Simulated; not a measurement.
# GaAs (F-43m): a volume series of phonon spectra, part 3 of 4

Wanted: mode Grüneisen parameters of GaAs and a free-energy fit over volumes.

Measurements to reproduce:
- volume expansion coefficient 16.2 1e-6/K, heat capacity C_P per formula unit 46.8 J/mol/K and bulk modulus 74.8 GPa near room temperature (given in “High-Throughput Prediction of Finite-Temperature Properties using the Quasi-Harmonic Approximation”, 2016, arXiv:1603.06924)

DFT LDA, scalar-relativistic, plane waves, PAW.

So far. Step 6 (Single point at a scaled cell, V/V0 1.015): At this level the gap is 0.37 eV on the k-mesh of the self-consistent run, which can miss the band edges. Step 7 (Phonons, V/V0 1.015): No mode is imaginary beyond numerical noise at the solved wavevectors. The highest zone-centre mode (no LO–TO term) moved by -1.8 % for a volume change of +1.5 %.

### Step 8. A cell at another volume, V/V0 0.985

Symmetry fixes every atom, so a single point at the scaled cell gives the energy and pressure of this member.

The cell differs from the one that the last finished run ended in (a 3.982 → 3.942 Å, b 3.982 → 3.942 Å, c 3.982 → 3.942 Å).

Contents of input.yaml:

```yaml
crystal:
  lattice:
    - [0.0, 2.7874963488, 2.7874963488]
    - [2.7874963488, 0.0, 2.7874963488]
    - [2.7874963488, 2.7874963488, 0.0]
  atoms:
    - { symbol: Ga, position: [0.0, 0.0, 0.0] }
    - { symbol: As, position: [0.25, 0.25, 0.25] }
kpoints:
  mp_grid: { grid: [12, 12, 12] }
hamiltonian:
  xc: lda
scf:
  occupations: { method: fixed }
output:
  forces: true
  stress: true
  eigenvalues: true
```

Started as:

```sh
> dft run input.yaml --threads 4 --pin off --max-ram 16384MiB --backend cpu --events-out ev --progress --plain --runs-dir out
```

Numbers of over 12 decimals in the logs are rounded to 6 here.

Output:

```text
[...]
Crystal: 2 atoms, lattice volume = 43.318 Å³
Basis set: ecut = 420 eV, 869 PW (Γ)
Bands: 18, of which v1, the nominal top of the filled ones, is band 14 counted from 1 (13 counted from 0)
Symmetry: 24 space group operations
[...]
k-points: 72 of 1728 (time reversal used)
[...]
--- Band table (eV; the first three rows and the last of 72) ---
  k-point 0: bands = [... 10 lower, -4.6395, 8.4523, 8.4523, 8.4523, 9.0548, 12.1513, 12.1513, 12.1513]
  k-point 1: bands = [... 10 lower, -4.5525, 7.2172, 8.3300, 8.3300, 9.8815, 12.3165, 12.3301, 12.3301]
  k-point 2: bands = [... 10 lower, -4.2993, 5.6578, 8.0449, 8.0449, 10.1109, 12.7260, 12.7260, 13.1633]
  k-point 71: bands = [... 10 lower, -1.8919, 1.5844, 4.6955, 4.8863, 13.1146, 13.1856, 13.8904, 14.4282]
[key lines of the parts left out:]
SCF converged after 6 iterations
Free energy (F): -8481.295182 eV
Fermi energy:    8.452299 eV
P = ⅓ Tr σ = 1.1666 GPa (11.666 kbar)
```

It took 0.86 s on 4 threads of AMD EPYC 9R14 (Zen 4), shared host; peak memory 0.45 GiB; 2.8 s of CPU time.

The run ends at a pressure of 1.17 GPa.

### Step 9. Lattice dynamics at this volume, V/V0 0.985

The same q-mesh and k-mesh are kept at every volume, so that much of their error can cancel in the differences.

input.yaml, the sections that differ from step 8:

```yaml
output:
  eigenvalues: true
phonons:
  method: dfpt
  dielectric: true
  rigid_motions: translations
  qmesh: [4, 4, 4]
  temperatures: { t_max: 1000, t_step: 50 }
  qpath:
    path:
      - [[0.0, 0.0, 0.0], [-0.5, -0.5, 0.0], [-0.375, -0.375, 0.25]]
      - [[-0.375, 0.0, 0.375], [0.0, 0.0, 0.0], [0.0, 0.0, 0.5], [-0.5, -0.25, 0.25], [-0.5, -0.5, 0.0]]
    npoints: 10
# crystal, kpoints, hamiltonian, scf: as in step 8
```

Output:

```text
[...]
Crystal: 2 atoms, lattice volume = 43.318 Å³
Basis set: ecut = 420 eV, 869 PW (Γ), exchange–correlation on 54×54×54 points (8 copies of the dense FFT grid, shifted against one another)
Bands: 18, of which v1, the nominal top of the filled ones, is band 14 counted from 1 (13 counted from 0)
Symmetry: 24 space group operations
[...]
optical modes at Γ + LO–TO along q̂ = [0.0000, 1.0000, 0.0000]:
      ω (cm⁻¹)  modes    IR ((D/Å)²/amu)
        273.71      2             5.2792
        290.68      1             2.6396
  optical modes at Γ + LO–TO along q̂ = [0.0000, 0.0000, 1.0000]:
      ω (cm⁻¹)  modes    IR ((D/Å)²/amu)
        273.71      2             5.2792
        290.68      1             2.6396
--- Phonons (arbitrary-q DFPT): 8 irreducible q on the 4×4×4 mesh ---
[...]
interpolated dispersion: 63 rows × 6 modes
[...]
[key lines of the parts left out:]
SCF converged after 8 iterations
Free energy (F): -8481.295182 eV
Fermi energy:    8.452297 eV
```

Elapsed: 3.2 min, on 4 threads; peak memory 3.6 GiB.

No mode is imaginary beyond numerical noise at the solved wavevectors. The highest zone-centre mode (no LO–TO term) moved by +1.9 % for a volume change of -1.5 %.

### Step 10. A cell at another volume, V/V0 1.03

Symmetry fixes every atom, so a single point at the scaled cell gives the energy and pressure of this member.

input.yaml, the sections that differ from step 9:

```yaml
crystal:
  lattice:
    - [0.0, 2.829315021, 2.829315021]
    - [2.829315021, 0.0, 2.829315021]
    - [2.829315021, 2.829315021, 0.0]
  atoms:
    - { symbol: Ga, position: [0.0, 0.0, 0.0] }
    - { symbol: As, position: [0.25, 0.25, 0.25] }
output:
  forces: true
  stress: true
  eigenvalues: true
# kpoints, hamiltonian, scf: as in step 9
# phonons: removed
```

Output:

```text
[...]
Crystal: 2 atoms, lattice volume = 45.297 Å³
Basis set: ecut = 420 eV, 893 PW (Γ)
Bands: 18, of which v1, the nominal top of the filled ones, is band 14 counted from 1 (13 counted from 0)
Symmetry: 24 space group operations
[...]
k-points: 72 of 1728 (time reversal used)
[...]
--- Band table (eV; the first three rows and the last of 72) ---
  k-point 0: bands = [... 10 lower, -4.9305, 7.8337, 7.8337, 7.8337, 8.0990, 11.5209, 11.5209, 11.5209]
  k-point 1: bands = [... 10 lower, -4.8492, 6.5395, 7.7200, 7.7200, 9.0249, 11.6545, 11.6891, 11.6891]
  k-point 2: bands = [... 10 lower, -4.6124, 5.0525, 7.4531, 7.4531, 9.3087, 12.0657, 12.0657, 12.3990]
  k-point 71: bands = [... 10 lower, -2.3951, 1.1586, 4.2913, 4.4816, 12.3560, 12.4692, 13.1255, 13.7881]
[key lines of the parts left out:]
SCF converged after 6 iterations
Free energy (F): -8481.288910 eV
Fermi energy:    7.833653 eV
P = ⅓ Tr σ = -2.0463 GPa (-20.463 kbar)
```

Run time: 0.86 s. Hardware: 4 threads; peak memory 0.44 GiB; 2.8 s of CPU time.

The run ends at a pressure of -2.05 GPa.

### Step 11. Phonons, V/V0 1.03

The same q-mesh and k-mesh are kept at every volume, so that much of their error can cancel in the differences.

input.yaml, the sections that differ from step 10:

```yaml
output:
  eigenvalues: true
phonons:
  method: dfpt
  dielectric: true
  rigid_motions: translations
  qmesh: [4, 4, 4]
  temperatures: { t_max: 1000, t_step: 50 }
  qpath:
    path:
      - [[0.0, 0.0, 0.0], [-0.5, -0.5, 0.0], [-0.375, -0.375, 0.25]]
      - [[-0.375, 0.0, 0.375], [0.0, 0.0, 0.0], [0.0, 0.0, 0.5], [-0.5, -0.25, 0.25], [-0.5, -0.5, 0.0]]
    npoints: 10
# crystal, kpoints, hamiltonian, scf: as in step 10
```

Output:

```text
[...]
Crystal: 2 atoms, lattice volume = 45.297 Å³
Basis set: ecut = 420 eV, 893 PW (Γ), exchange–correlation on 54×54×54 points (8 copies of the dense FFT grid, shifted against one another)
Bands: 18, of which v1, the nominal top of the filled ones, is band 14 counted from 1 (13 counted from 0)
Symmetry: 24 space group operations
[...]
optical modes at Γ + LO–TO along q̂ = [0.0000, 1.0000, 0.0000]:
      ω (cm⁻¹)  modes    IR ((D/Å)²/amu)
        259.11      2             5.7393
        275.75      1             2.8696
  optical modes at Γ + LO–TO along q̂ = [0.0000, 0.0000, 1.0000]:
      ω (cm⁻¹)  modes    IR ((D/Å)²/amu)
        259.11      2             5.7393
        275.75      1             2.8696
--- Phonons (arbitrary-q DFPT): 8 irreducible q on the 4×4×4 mesh ---
[...]
interpolated dispersion: 63 rows × 6 modes
[...]
[key lines of the parts left out:]
SCF converged after 7 iterations
Free energy (F): -8481.288910 eV
Fermi energy:    7.833649 eV
```

Wall time 3.4 min (4 threads); peak memory 3.7 GiB.

LO-TO term included. The phonon branches at the labelled points (cm⁻¹):

```
    point  branch 1  branch 2  branch 3  branch 4  branch 5  branch 6
        Γ         0         0         0       259       259       276
        X        78        78       213       229       241       241
        U        83       102       193       206       241       254
jump to K        83       102       193       206       241       254
        Γ         0         0         0       259       259       276
        L        62        62       202       225       251       251
        W        97       109       189       196       242       253
        X        78        78       213       229       241       241
```

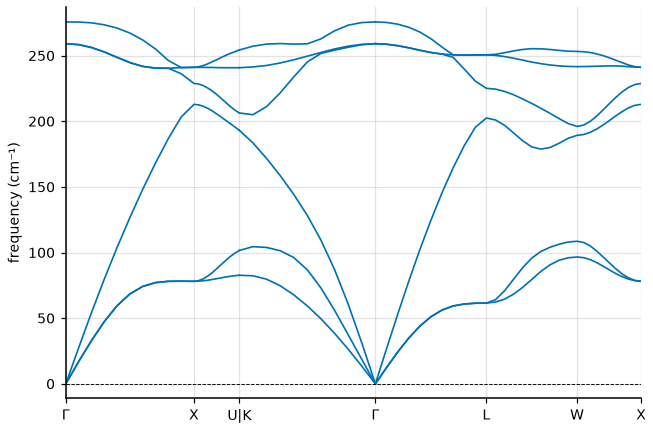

Phonon branches along the path.

No mode is imaginary beyond numerical noise at the solved wavevectors. The highest zone-centre mode (no LO–TO term) moved by -3.6 % for a volume change of +3.0 %.

### Step 12. A cell at another volume, V/V0 0.97

Symmetry fixes every atom, so a single point at the scaled cell gives the energy and pressure of this member.

The cell differs from the one that the last finished run ended in (a 4.001 → 3.922 Å, b 4.001 → 3.922 Å, c 4.001 → 3.922 Å).

input.yaml, the sections that differ from step 11:

```yaml
crystal:
  lattice:
    - [0.0, 2.7732741812, 2.7732741812]
    - [2.7732741812, 0.0, 2.7732741812]
    - [2.7732741812, 2.7732741812, 0.0]
  atoms:
    - { symbol: Ga, position: [0.0, 0.0, 0.0] }
    - { symbol: As, position: [0.25, 0.25, 0.25] }
output:
  forces: true
  stress: true
  eigenvalues: true
# kpoints, hamiltonian, scf: as in step 11
# phonons: removed
```

Output:

```text
[...]
Crystal: 2 atoms, lattice volume = 42.659 Å³
Basis set: ecut = 420 eV, 869 PW (Γ)
Bands: 18, of which v1, the nominal top of the filled ones, is band 14 counted from 1 (13 counted from 0)
Symmetry: 24 space group operations
[...]
k-points: 72 of 1728 (time reversal used)
[...]
--- Band table (eV; the first three rows and the last of 72) ---
  k-point 0: bands = [... 10 lower, -4.5371, 8.6718, 8.6718, 8.6718, 9.3925, 12.3738, 12.3738, 12.3738]
  k-point 1: bands = [... 10 lower, -4.4480, 7.4531, 8.5464, 8.5464, 10.1877, 12.5512, 12.5564, 12.5564]
  k-point 2: bands = [... 10 lower, -4.1888, 5.8699, 8.2548, 8.2548, 10.3944, 12.9592, 12.9592, 13.4358]
  k-point 71: bands = [... 10 lower, -1.7138, 1.7352, 4.8387, 5.0295, 13.3425, 13.4773, 14.1599, 14.6542]
[key lines of the parts left out:]
SCF converged after 6 iterations
Free energy (F): -8481.287814 eV
Fermi energy:    8.671791 eV
P = ⅓ Tr σ = 2.4322 GPa (24.322 kbar)
```

Elapsed: 0.85 s, on 4 threads; peak memory 0.44 GiB; 2.7 s of CPU time.

The run ends at a pressure of 2.43 GPa.

### Step 13. Lattice dynamics at this volume, V/V0 0.97

The same q-mesh and k-mesh are kept at every volume, so that much of their error can cancel in the differences.

input.yaml, the sections that differ from step 12:

```yaml
output:
  eigenvalues: true
phonons:
  method: dfpt
  dielectric: true
  rigid_motions: translations
  qmesh: [4, 4, 4]
  temperatures: { t_max: 1000, t_step: 50 }
  qpath:
    path:
      - [[0.0, 0.0, 0.0], [-0.5, -0.5, 0.0], [-0.375, -0.375, 0.25]]
      - [[-0.375, 0.0, 0.375], [0.0, 0.0, 0.0], [0.0, 0.0, 0.5], [-0.5, -0.25, 0.25], [-0.5, -0.5, 0.0]]
    npoints: 10
# crystal, kpoints, hamiltonian, scf: as in step 12
```

Output:

```text
[...]
Crystal: 2 atoms, lattice volume = 42.659 Å³
Basis set: ecut = 420 eV, 869 PW (Γ), exchange–correlation on 54×54×54 points (8 copies of the dense FFT grid, shifted against one another)
Bands: 18, of which v1, the nominal top of the filled ones, is band 14 counted from 1 (13 counted from 0)
Symmetry: 24 space group operations
[...]
optical modes at Γ + LO–TO along q̂ = [0.0000, 1.0000, 0.0000]:
      ω (cm⁻¹)  modes    IR ((D/Å)²/amu)
        278.86      2             5.1322
        295.78      1             2.5661
  optical modes at Γ + LO–TO along q̂ = [0.0000, 0.0000, 1.0000]:
      ω (cm⁻¹)  modes    IR ((D/Å)²/amu)
        278.86      2             5.1322
        295.78      1             2.5661
--- Phonons (arbitrary-q DFPT): 8 irreducible q on the 4×4×4 mesh ---
[...]
interpolated dispersion: 63 rows × 6 modes
[...]
[key lines of the parts left out:]
SCF converged after 8 iterations
Free energy (F): -8481.287814 eV
Fermi energy:    8.671770 eV
```

It took 3.2 min on 4 threads; peak memory 3.6 GiB; 12 min of CPU time.

LO-TO term included. The phonon branches at the labelled points (cm⁻¹):

```
    point  branch 1  branch 2  branch 3  branch 4  branch 5  branch 6
        Γ         0         0         0       279       279       296
        X        72        72       229       244       267       267
        U        78       102       208       223       266       279
jump to K        78       102       208       223       266       279
        Γ         0         0         0       279       279       296
        L        57        57       209       249       273       273
        W        96       108       205       211       268       278
        X        72        72       229       244       267       267
```

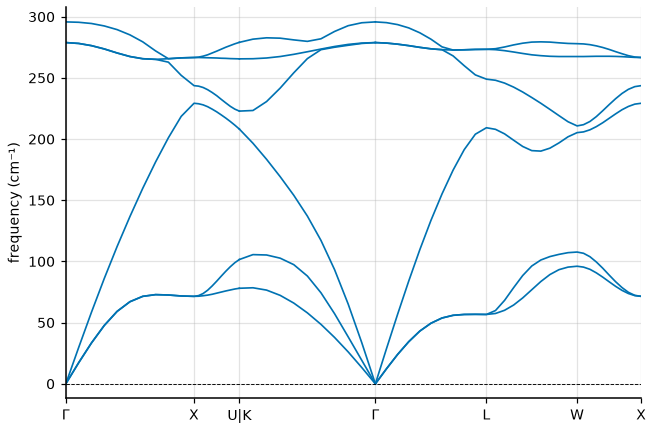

Phonon branches along the path.

No mode is imaginary beyond numerical noise at the solved wavevectors. The highest zone-centre mode (no LO–TO term) moved by +3.8 % for a volume change of -3.0 %.

### Step 14. Single point at a scaled cell, V/V0 1.05

Symmetry fixes every atom, so a single point at the scaled cell gives the energy and pressure of this member.

The cell differs from the one that the last finished run ended in (a 3.922 → 4.027 Å, b 3.922 → 4.027 Å, c 3.922 → 4.027 Å).

input.yaml, the sections that differ from step 13:

```yaml
crystal:
  lattice:
    - [0.0, 2.8475104729, 2.8475104729]
    - [2.8475104729, 0.0, 2.8475104729]
    - [2.8475104729, 2.8475104729, 0.0]
  atoms:
    - { symbol: Ga, position: [0.0, 0.0, 0.0] }
    - { symbol: As, position: [0.25, 0.25, 0.25] }
output:
  forces: true
  stress: true
  eigenvalues: true
# kpoints, hamiltonian, scf: as in step 13
# phonons: removed
```

Output:

```text
[...]
Crystal: 2 atoms, lattice volume = 46.177 Å³
Basis set: ecut = 420 eV, 893 PW (Γ)
Bands: 18, of which v1, the nominal top of the filled ones, is band 14 counted from 1 (13 counted from 0)
Symmetry: 24 space group operations
[...]
k-points: 72 of 1728 (time reversal used)
[...]
--- Band table (eV; the first three rows and the last of 72) ---
  k-point 0: bands = [... 10 lower, -5.0526, 7.5764, 7.5764, 7.5764, 7.7001, 11.2573, 11.2573, 11.2573]
  k-point 1: bands = [... 10 lower, -4.9737, 6.2513, 7.4663, 7.4663, 8.6726, 11.3789, 11.4212, 11.4212]
  k-point 2: bands = [... 10 lower, -4.7437, 4.7973, 7.2069, 7.2069, 8.9742, 11.7896, 11.7896, 12.0827]
  k-point 71: bands = [... 10 lower, -2.6050, 0.9811, 4.1229, 4.3127, 12.0079, 12.1995, 12.8050, 13.5205]
[key lines of the parts left out:]
SCF converged after 6 iterations
Free energy (F): -8481.274359 eV
Fermi energy:    7.576411 eV
P = ⅓ Tr σ = -3.2309 GPa (-32.309 kbar)
```

It took 0.88 s on 4 threads; peak memory 0.44 GiB; 2.8 s of CPU time.

The run ends at a pressure of -3.23 GPa.

### Step 15. Lattice dynamics at this volume, V/V0 1.05

Phonons at this volume give one point of F(V, T); meshes stay fixed along the series.

input.yaml, the sections that differ from step 14:

```yaml
output:
  eigenvalues: true
phonons:
  method: dfpt
  qmesh: [4, 4, 4]
  temperatures: { t_max: 1000, t_step: 50 }
  qpath:
    path:
      - [[0.0, 0.0, 0.0], [-0.5, -0.5, 0.0], [-0.375, -0.375, 0.25]]
      - [[-0.375, 0.0, 0.375], [0.0, 0.0, 0.0], [0.0, 0.0, 0.5], [-0.5, -0.25, 0.25], [-0.5, -0.5, 0.0]]
    npoints: 10
# crystal, kpoints, hamiltonian, scf: as in step 14
```

Output:

```text
[...]
Crystal: 2 atoms, lattice volume = 46.177 Å³
Basis set: ecut = 420 eV, 893 PW (Γ), exchange–correlation on 54×54×54 points (8 copies of the dense FFT grid, shifted against one another)
Bands: 18, of which v1, the nominal top of the filled ones, is band 14 counted from 1 (13 counted from 0)
Symmetry: 24 space group operations
k-points: 72 of 1728 (time reversal used)
[...]
optical modes at Γ + LO–TO along q̂ = [0.0000, 1.0000, 0.0000]:
      ω (cm⁻¹)  modes    IR ((D/Å)²/amu)
        252.99      2             5.9542
        268.90      1             2.9771
  optical modes at Γ + LO–TO along q̂ = [0.0000, 0.0000, 1.0000]:
      ω (cm⁻¹)  modes    IR ((D/Å)²/amu)
        252.99      2             5.9542
        268.90      1             2.9771
--- Phonons (arbitrary-q DFPT): 8 irreducible q on the 4×4×4 mesh ---
[...]
interpolated dispersion: 63 rows × 6 modes
[...]
[key lines of the parts left out:]
SCF converged after 9 iterations
Free energy (F): -8481.274359 eV
Fermi energy:    7.576404 eV
```

It took 3.4 min on 4 threads; peak memory 3.7 GiB.

LO-TO term included. Phonon branches along the path, in cm⁻¹:

```
    point  branch 1  branch 2  branch 3  branch 4  branch 5  branch 6
        Γ         0         0         0       253       253       269
        X        80        80       208       224       233       233
        U        84       101       188       201       233       247
jump to K        84       101       188       201       233       247
        Γ         0         0         0       253       253       269
        L        63        63       200       218       244       244
        W        96       109       184       192       234       246
        X        80        80       208       224       233       233
```

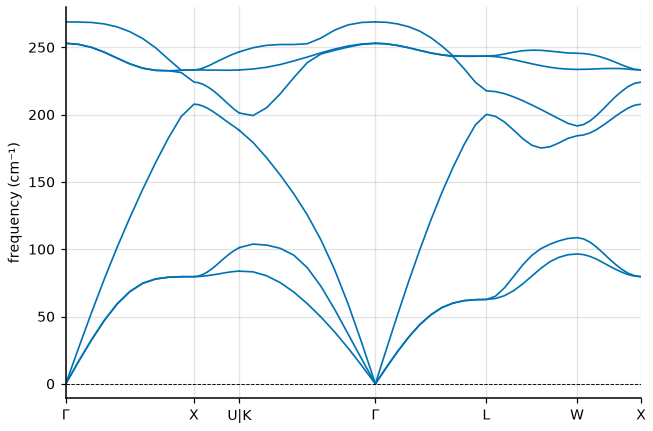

Phonon branches along the path.

No mode is imaginary beyond numerical noise at the solved wavevectors. The highest zone-centre mode (no LO–TO term) moved by -5.9 % for a volume change of +5.0 %.

[end of part 3 of 4]

[Logs are printed without paths, hosts, clocks, repeated set-up lines and the standing remarks that a program may print on its own settings, such as how far it seeks lower states.]

[Hosts, paths, dates, database ids (printed as entryN), source tags and the programs' standing remarks are cut or masked in the printed files.]

[A step with changed settings may run another functional than the one named; its input shows which.]

[Of the runs on displaced cells, only some may be shown.]
